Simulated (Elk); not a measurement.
## VAu4: spin-resolved bands and density of states

Wanted: the exchange-split electronic structure of VAu4.

Calculated with Elk 11.2.3 (patched build); PBE; all-electron APW+lo, Dirac cores, scalar-relativistic bands.

### Step 1. The structure

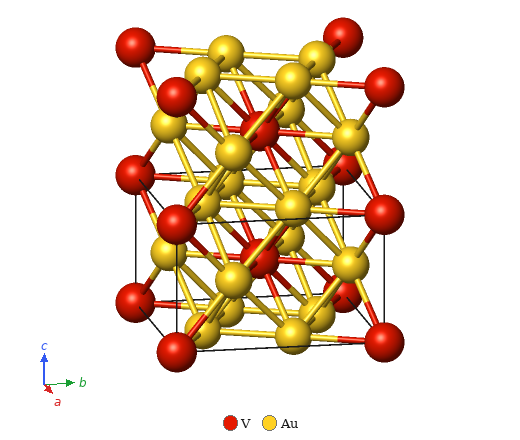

Start, viewed slightly off an axis; vanadium red, gold yellow. 1×1×2 cells are drawn. This picture shows the conventional cell, with its axes. Some periodic images of atoms are drawn too.

The cell comes from a database of computed structures and need not be the stable phase.

### Step 2. The magnetic state

Bands and densities of states are read from a converged potential, so the magnetic state comes first.

This is the lowest of the starts that converged (ferro +).

Moments are seeded by fields in the spheres (the last three columns under atoms), set against the wanted direction and reduced each loop.

Input file elk.in:

```
tasks
  0

xctype
  20

rgkmax
  7.0

nempty
  8

swidth
  0.001837

reducebf
  0.5

epsengy
  1e-05

maxscl
  100

lmaxi
  3

spinpol
  .true.

sppath
  './'

avec
  -6.13315371076 6.13315371076 3.80785109125
  6.13315371076 -6.13315371076 3.80785109125
  6.13315371076 6.13315371076 -3.80785109125

atoms
  2
  'V.in'
  1
  0.0000000000 0.0000000000 0.0000000000   0.000000 0.000000 -0.075000
  'Au.in'
  4
  0.6034164200 0.2047435500 0.8081599700   0.000000 0.000000 0.000000
  0.3965835800 0.7952564500 0.1918400300   0.000000 0.000000 0.000000
  0.2047435500 0.3965835800 0.6013271300   0.000000 0.000000 0.000000
  0.7952564500 0.6034164200 0.3986728700   0.000000 0.000000 0.000000

ngridk
  12 12 12
```

Started as:

```
> OMP_NUM_THREADS=16 elk
```

Numbers of over 12 decimals in the logs are rounded to 6 here.

The program printed:

```text
Warning(init1): few empty states an atom for a second variation :    8.000000000
 they are its basis, with spin, DFT+U, afieldc (12 by default), in Hartree-Fock and RDMFT; 30 and more for pressures
Warning(gndstate): core states of species 2 leak from the muffin-tin :   0.2178035625E-03

--- INFO.OUT ---
┌─────────────────────────┐
│ Elk code version 11.2.3 │
└─────────────────────────┘

All units are atomic (Hartree, Bohr, etc.)

┌─────────────────────────────────────────────────┐
│ Ground-state run starting from atomic densities │
└─────────────────────────────────────────────────┘

Lattice vectors :
  -6.133153711       6.133153711       3.807851091
   6.133153711      -6.133153711       3.807851091
   6.133153711       6.133153711      -3.807851091

Species : 1 (V)
 parameters loaded from : V.in
 name : vanadium
 nuclear charge    :   -23.00000000
 electronic charge :    23.00000000
 atomic mass :    92860.67382
 muffin-tin radius :    2.400000000
 number of radial points in muffin-tin :    993
 inner part over the whole radius :   0.9920165687E-02
 number on inner part of muffin-tin    :    699
 approximate nuclear radius :   0.6897515165E-04
 number of mesh points to nuclear radius :    327
 atomic positions (lattice), magnetic fields (Cartesian) :
  1 :   0.00000000  0.00000000  0.00000000    0.00000000  0.00000000 -0.07500000

Species : 2 (Au)
 parameters loaded from : Au.in
 name : gold
 nuclear charge    :   -79.00000000
 electronic charge :    79.00000000
 atomic mass :    359048.0562
 muffin-tin radius :    2.651947224
 number of radial points in muffin-tin :   1393
 inner part over the whole radius :   0.9965142308E-02
 number on inner part of muffin-tin    :    999
 approximate nuclear radius :   0.1033733540E-03
 number of mesh points to nuclear radius :    525
 atomic positions (lattice), magnetic fields (Cartesian) :
  1 :  -0.39658358  0.20474355 -0.19184003    0.00000000  0.00000000  0.00000000
  2 :   0.39658358 -0.20474355  0.19184003    0.00000000  0.00000000  0.00000000
  3 :   0.20474355  0.39658358 -0.39867287    0.00000000  0.00000000  0.00000000
  4 :  -0.20474355 -0.39658358  0.39867287    0.00000000  0.00000000  0.00000000

Total number of atoms per unit cell :    5
Total muffin-tin volume :    370.4009500
 ratio of muffin-tin to unit cell volume :   0.6464939208

Spin treatment :
 spin-polarised
 global magnetic field (Cartesian) :    0.000000000       0.000000000       0.000000000
 collinear magnetisation in z-direction

Number of Bravais lattice symmetries :   16
Number of crystal symmetries         :    8
Crystal has inversion symmetry
Real symmetric eigensolver will be used

k-point grid :     12    12    12
k-point offset :    0.000000000       0.000000000       0.000000000
k-point set is reduced with full crystal symmetry group
Total number of k-points :      242

Muffin-tin radius times maximum |G+k| :    7.000000000
 using average radius
Maximum |G+k| for APW functions       :    2.690695573
Maximum (1/2)|G+k|²                   :    3.619921334
Maximum |G| for potential and density :    12.00000000
Constant for pseudocharge density :    8
 order of it for each species :   15  15
 order of it for pair densities of each species (exact exchange by exxq0 0: 15) :    8  10
Radial integration step length :    1

G-vector grid sizes :     40    40    40
Number of G-vectors :    16723

Maximum angular momentum used for
 APW functions            :    8
 outer part of muffin-tin :    6
 inner part of muffin-tin :    3

Number of empty states         :     40
Total number of valence states :    218
Total number of core states    :    202

Third-order local-orbitals added for an l without core states : T
Total number of local-orbitals :    170

Exchange-correlation functional :     20     0     0
 Perdew-Burke-Ernzerhof, Phys. Rev. Lett. 77, 3865 (1996)
 gradient requirement :    1
 generalised gradient approximation (GGA)

Smearing type :    3
 Fermi-Dirac
Smearing width :   0.1837000000E-02
Effective electronic temperature (K) :    580.0787206

Mixing type :    3
 Broyden mixing, J. Phys. A: Math. Gen. 17, L317 (1984)

Kohn-Sham potential initialised from atomic data

┌──────────────────────────────┐
│ Self-consistent loop started │
└──────────────────────────────┘

┌─────────────────┐
│ Loop number : 1 │
└─────────────────┘

Energies :
 Fermi                       :     0.145640
 sum of occupied eigenvalues :     -47447.046399014
 electron kinetic            :      88474.186898257
 core electron kinetic       :      84891.636827997
 Coulomb                     :     -164108.99359691
 Coulomb potential           :     -134032.44271757
 nuclear-nuclear             :     -7198.2454258253
 electron-nuclear            :     -179969.08889618
 Hartree                     :      23058.340725091
 Madelung                    :     -97092.772238130
 xc potential                :     -1888.6957492882
 xc effective B-field        :    -0.105208
 external B-field            :      0.000000
 exchange                    :     -1485.2052621891
 correlation                 :     -20.479951946127
 electron entropic           :    -0.18469894031566E-02
 total energy                :     -77140.493759780
 (external B-field energy excluded from total)

Density of states at Fermi energy :    168.6499473
 (states/Hartree/unit cell)

Estimated indirect band gap :   0.3331384399E-04
 from k-point 234 to k-point 76
Estimated direct band gap   :   0.4443010899E-03
 at k-point 119

Charges :
 core                        :    202.0000000
 valence                     :    137.0000000
 interstitial                :    6.652743942
 muffin-tins (core leakage)
  species : 1 (V)
   atom 1                    :    23.00306702     ( -0.2221825124E-06)
  species : 2 (Au)
   atom 1                    :    77.33604726     (  0.2416924489E-03)
   atom 2                    :    77.33604726     (  0.2416924489E-03)
   atom 3                    :    77.33604726     (  0.2416924489E-03)
   atom 4                    :    77.33604726     (  0.2416924489E-03)
 total in muffin-tins        :    332.3472561
 total calculated charge     :    338.9971091
 total charge                :    339.0000000
 error                       :   0.2890919067E-02

Moments :
 interstitial                :   0.8793150875E-01
 muffin-tins
  species : 1 (V)
   atom 1                    :    2.425568603
  species : 2 (Au)
   atom 1                    :   0.1975238597E-01
   atom 2                    :   0.1975238597E-01
   atom 3                    :   0.1975238597E-01
   atom 4                    :   0.1975238597E-01
 total in muffin-tins        :    2.504578147
 total moment                :    2.592509656

[... earlier loops left out ...]

┌──────────────────┐
│ Loop number : 32 │
└──────────────────┘

Energies :
 Fermi                       :     0.314438
 sum of occupied eigenvalues :     -47420.348456787
 electron kinetic            :      88510.726969030
 core electron kinetic       :      84892.580854501
 Coulomb                     :     -164144.16141440
 Coulomb potential           :     -133958.68972170
 nuclear-nuclear             :     -7198.2454258253
 electron-nuclear            :     -180114.93002865
 Hartree                     :      23169.014040070
 Madelung                    :     -97164.816553551
 xc potential                :     -1972.3201327107
 xc effective B-field        :    -0.65571440138439E-01
 external B-field            :      0.000000
 exchange                    :     -1487.0176501647
 correlation                 :     -20.493798758883
 electron entropic           :    -0.12884164080414E-02
 total energy                :     -77140.947182711
 (external B-field energy excluded from total)

Density of states at Fermi energy :    113.7736267
 (states/Hartree/unit cell)

Estimated indirect band gap :   0.3195886536E-04
 from k-point 48 to k-point 125
Estimated direct band gap   :   0.3822144189E-03
 at k-point 123

Charges :
 core                        :    202.0000000
 valence                     :    137.0000000
 interstitial                :    5.895137114
 muffin-tins (core leakage)
  species : 1 (V)
   atom 1                    :    21.35086370     ( -0.2221841182E-06)
  species : 2 (Au)
   atom 1                    :    77.93849980     (  0.2178035625E-03)
   atom 2                    :    77.93849980     (  0.2178035625E-03)
   atom 3                    :    77.93849980     (  0.2178035625E-03)
   atom 4                    :    77.93849980     (  0.2178035625E-03)
 total in muffin-tins        :    333.1048629
 total calculated charge     :    338.9970368
 total charge                :    339.0000000
 error                       :   0.2963243358E-02

Moments :
 interstitial                :   0.1491880533
 muffin-tins
  species : 1 (V)
   atom 1                    :    1.786519208
  species : 2 (Au)
   atom 1                    :  -0.7903259128E-02
   atom 2                    :  -0.7903259128E-02
   atom 3                    :  -0.7903259128E-02
   atom 4                    :  -0.7903259128E-02
 total in muffin-tins        :    1.754906171
 total moment                :    1.904094225

┌──────────────────────────────┐
│ Self-consistent loop stopped │
└──────────────────────────────┘

Warning : core states of species 2 leak from the muffin-tin :   0.2178035625E-03

Wrote STATE.OUT
```

Elapsed: 28 min, on 16 threads of Arm Neoverse V2, shared host; peak memory 3.4 GiB; 6.6 h of CPU time.

Spin moment in the muffin-tin sphere by atom:

```
atom  spin moment in the muffin-tin sphere (μB)
  V1                                       1.79
 Au2                                      -0.01
 Au3                                      -0.01
 Au4                                      -0.01
 Au5                                      -0.01
```

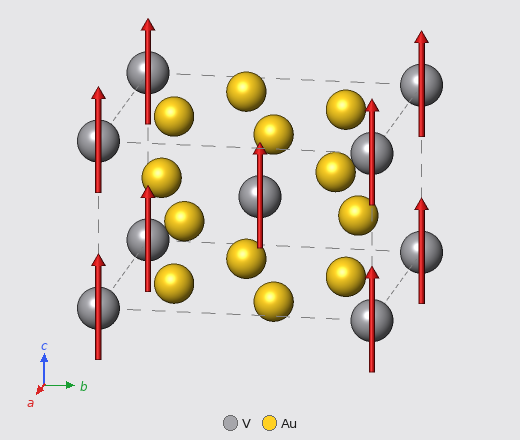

Spin moment in the muffin-tin sphere as arrows, the longest 1.79 μB. Up and down stand for the sign. Arrows give size and sign along the axis of quantisation, drawn up and down the page. Some periodic images of atoms are drawn too.

Read from the output:

- density of states at the Fermi level: 4.181 states/eV/cell
- moment between the spheres: 0.1492 μB
- magnetization: 1.904 μB
- final state: ferromagnetic

### Step 3. Bands and density of states

The potential is kept. Point names follow a standard table for this cell's lattice and can differ from other conventions. The density of states is interpolated from the levels on the mesh (so its value at the Fermi level can differ from the smeared one of the ground-state run), and the bands are solved anew along a path of special points.

elk.in: that of step 2 with these lines changed.

```diff
@@ -1,3 +1,7 @@
 tasks
-  0
+  10
+  20
+  15
+  33
+  73
 
@@ -42,3 +46,3 @@
   1
-  0.0000000000 0.0000000000 0.0000000000   0.000000 0.000000 -0.075000
+  0.0000000000 0.0000000000 0.0000000000   0.000000 0.000000 -0.000075
   'Au.in'
@@ -52 +56,22 @@
   12 12 12
+
+wplot
+  300 60 1
+  -0.35000 0.25000
+
+plot1d
+  7 84
+  0.00000000 0.00000000 0.00000000
+  -0.50000000 0.50000000 0.00000000
+  -0.50000000 0.50000000 0.50000000
+  0.00000000 0.00000000 0.00000000
+  -0.34636786 -0.34636786 0.34636786
+  -0.65363214 0.34636786 0.65363214
+  -0.50000000 0.50000000 0.50000000
+
+plot3d
+  0 0 0
+  1 0 0
+  0 1 0
+  0 0 1
+  26 26 26
```

Started as:

```
> OMP_NUM_THREADS=16 elk
```

The program printed:

```text
┌─────────────────────────────────┐
│ Elk code version 11.2.3 started │
└─────────────────────────────────┘

Info(readinput): the functional depends on the density's gradient
 muffin-tin radial points multiplied by    2.00000
 (not where nrmtscf is given)

┌───────────────────┐
│ Current task : 10 │
└───────────────────┘
Info(checkmt): changed muffin-tin radius of species 2 (Au) from   2.8000 to   2.6519

Info(writedos):
 Total density of states written to TDOS.OUT

 Partial density of states written to PDOS_Sss_Aaaaa.OUT
 for all species and atoms

 Spin-quantisation axis :    0.000000000       0.000000000       1.000000000

 Eigenvalues of a random matrix symmetrised with the site
 symmetries in the Yₗₘ basis written to ELMIREP.OUT for all
 species and atoms. Degenerate eigenvalues correspond to
 irreducible representations of each site symmetry group

 Interstitial density of states written to IDOS.OUT

 Fermi energy is at zero in plots

 DOS units are states/Hartree/unit cell

┌───────────────────┐
│ Current task : 20 │
└───────────────────┘

Info(bandstr):
 Band structure plot written to BAND.OUT

 Fermi energy is at zero in plot

 Vertex location lines written to BANDLINES.OUT

┌───────────────────┐
│ Current task : 15 │
└───────────────────┘

Warning(init1): few empty states an atom for a second variation :    8.000000000
 they are its basis, with spin, DFT+U, afieldc (12 by default), in Hartree-Fock and RDMFT; 30 and more for pressures

Info(writelsj):
 muffin-tin L, S and J expectation values written to LSJ.OUT

┌───────────────────┐
│ Current task : 33 │
└───────────────────┘

Info(rhoplot): 3D density plot written to RHO3D.OUT

┌───────────────────┐
│ Current task : 73 │
└───────────────────┘

Info(vecplot):
 3D magnetisation density written to MAG3D.OUT

┌──────────────────┐
│ Elk code stopped │
└──────────────────┘
```

The job ended after 7.4 min (16 threads; peak memory 4 GiB; 49 min of CPU time).

The electronic bands at the labelled points (eV, zero at the Fermi level; # counts the bands kept):

```
point  up #25  up #26  up #27  up #28  down #22  down #23  down #24  down #25
    Γ    0.09    0.09    1.69    1.69     -1.88      0.50      1.28      1.28
    X   -0.19    0.19    0.35    0.87     -2.34      0.60      0.86      0.98
    M    0.01    0.22    0.26    0.26     -2.11     -1.87     -1.87      1.29
    Γ    0.09    0.09    1.69    1.69     -1.88      0.50      1.28      1.28
    Z   -0.50    0.03    0.11    0.48     -1.75     -1.60     -1.60     -0.30
   Z0   -0.50    0.03    0.11    0.48     -1.75     -1.60     -1.60     -0.30
    M    0.01    0.22    0.26    0.26     -2.11     -1.87     -1.87      1.29
```

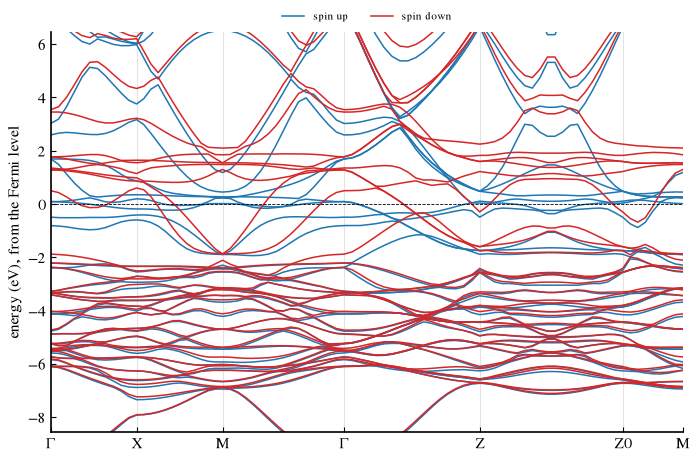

Electronic bands along the path; the two colours are the two spins.

The density of states has structure finer than the step of the table below, so its rows give means over 1 eV, whole bins alone (the curve runs from -9.52 to 6.75 eV). Peaks (eV: height): up -6.3: 5.70, -5.2: 5.04, -4.7: 5.89, -3.3: 6.57; down -6.2: 5.79, -4.7: 5.86, -3.3: 6.28, 1.4: 5.33; V1 d up -0.3: 3.29, 0.2: 3.08; V1 d down 1.4: 3.72; Au2 d up -6.3: 1.02, -5.2: 1.02, -4.7: 1.22, -3.3: 1.42.

Table of density of states by energy, zero at the Fermi level; means over each step; values in states/eV/cell:

```
energy (eV)     up   down  V1 d up  V1 d down  Au2 d up  Au2 d down
         -9  0.174  0.160   1.0e-4     6.6e-5    5.6e-4      5.6e-4
         -8  0.420  0.417  0.00160    0.00110   0.00961     0.00968
         -7   1.90   1.76   0.0289     0.0175     0.245       0.224
         -6   4.54   4.59   0.0765     0.0481     0.843       0.862
         -5   4.78   4.75   0.0693     0.0399     0.974       0.976
         -4   4.65   4.64    0.124     0.0673     0.962       0.978
         -3   3.94   4.00    0.119     0.0577     0.851       0.883
         -2   2.12   1.77    0.224     0.0524     0.366       0.344
         -1   1.36   1.03    0.620      0.177    0.0809      0.0866
          0   3.18  0.731     2.20      0.225     0.131      0.0396
          1   1.20   2.57    0.482       1.60    0.0642      0.0957
          2  0.701   2.15    0.153       1.25    0.0385      0.0763
          3  0.716  0.737    0.139      0.304    0.0299      0.0250
          4  0.833  0.927    0.105      0.252    0.0355      0.0315
          5  0.847  0.893   0.0698      0.142    0.0321      0.0313
          6  0.758  0.805   0.0446     0.0770    0.0262      0.0262
```

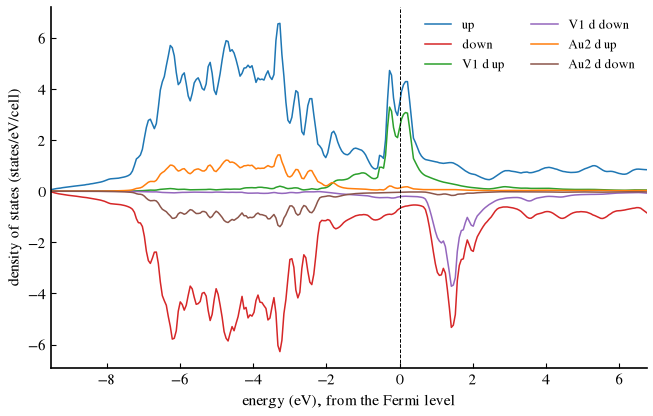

Density of states against energy. Down spins are drawn negative.

### Step 4. What came out

- state: ferromagnetic
- largest moment: 1.79 μB

What this shows: Right at the Fermi level (the table gives means over its steps) the density of states is 3.4 states/eV a cell for spin up and 0.68 for spin down. Within the window shown, the centres of the V1 d states of the two spins lie 1.5 eV apart, a rough measure of the splitting of the spins. The state is the lowest of the starts that converged; no opposed start was among them. These are Kohn–Sham levels without spin–orbit coupling.

[Logs and program files are shortened in this print: banners, set-up blocks, solver, clock and traceback lines can be left out without a mark of their own.]

[Logs are printed without paths, hosts, clocks, repeated set-up lines and the standing remarks that a program may print on its own settings, such as how far it seeks lower states.]

[Hosts, paths, dates, database ids (printed as entryN), source tags and the programs' standing remarks are cut or masked in the printed files.]

[Where a cell is said to come from a database of computed structures, the database is the Materials Project.]
